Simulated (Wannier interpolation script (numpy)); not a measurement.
# The intrinsic spin Hall effect of TiC

TiC in the cubic space group Fm3̄m; a = 4.319 Å. PBE with spin–orbit coupling in Quantum ESPRESSO, Wannier interpolation from 6 × 6 × 6 to 126 × 126 × 126 k-points, with Fermi occupations at 300 K. σ^z_xy is the flow along x of spin along z, driven by a field along y. Values are in (ħ/e) S/cm and double in the other common unit, ħ/2e. In this cubic crystal one number holds for every such set of perpendicular axes, up to the sign.

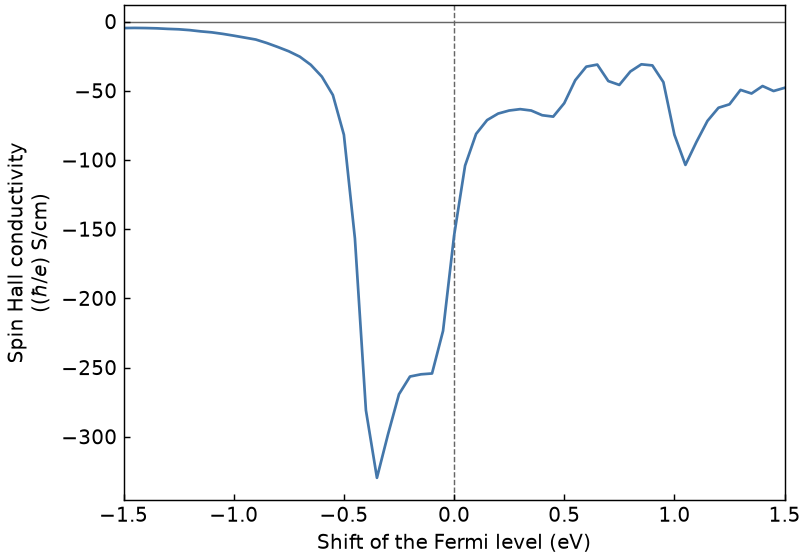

At the Fermi level the spin Hall conductivity is −155 (ħ/e) S/cm. It is sensitive to the filling: within 0.1 eV to either side it ranges from −254 to −81 (ħ/e) S/cm. Over the range shown the sign stays the same. The curve lies farthest from zero at −0.35 eV, with −330 (ħ/e) S/cm. Other potentials or Wannier functions can move such values by a tenth or more. Small kinks in the curve can come from the finite mesh. Shifting the Fermi level leaves the bands as they are, which real doping does only roughly. What impurities add to the effect isn't part of this sum.

Values given without a source come from calculations.

Wall times in the study that this comes from, which may hold more runs than are used here (PBE, spin-orbit, TiC, 2 atoms, cutoff 966 eV), on shared hosts:

| program | run | k-mesh | hardware | wall time |
| --- | --- | --- | --- | --- |
| Quantum ESPRESSO's pw.x | SCF | 8×8×8 | 8 MPI ranks of Arm Neoverse V2 | 5.6 s |
| Quantum ESPRESSO's pw.x | states at fixed density | 6×6×6 | 8 MPI ranks of Arm Neoverse V2 | 40 s |
| Wannier interpolation script | sums over meshes up to 126×126×126 | 6×6×6 | 8 threads of Arm Neoverse V2 | 33 s |

Each time is that of one step. Some steps read the files of earlier runs, which need not all be listed here.
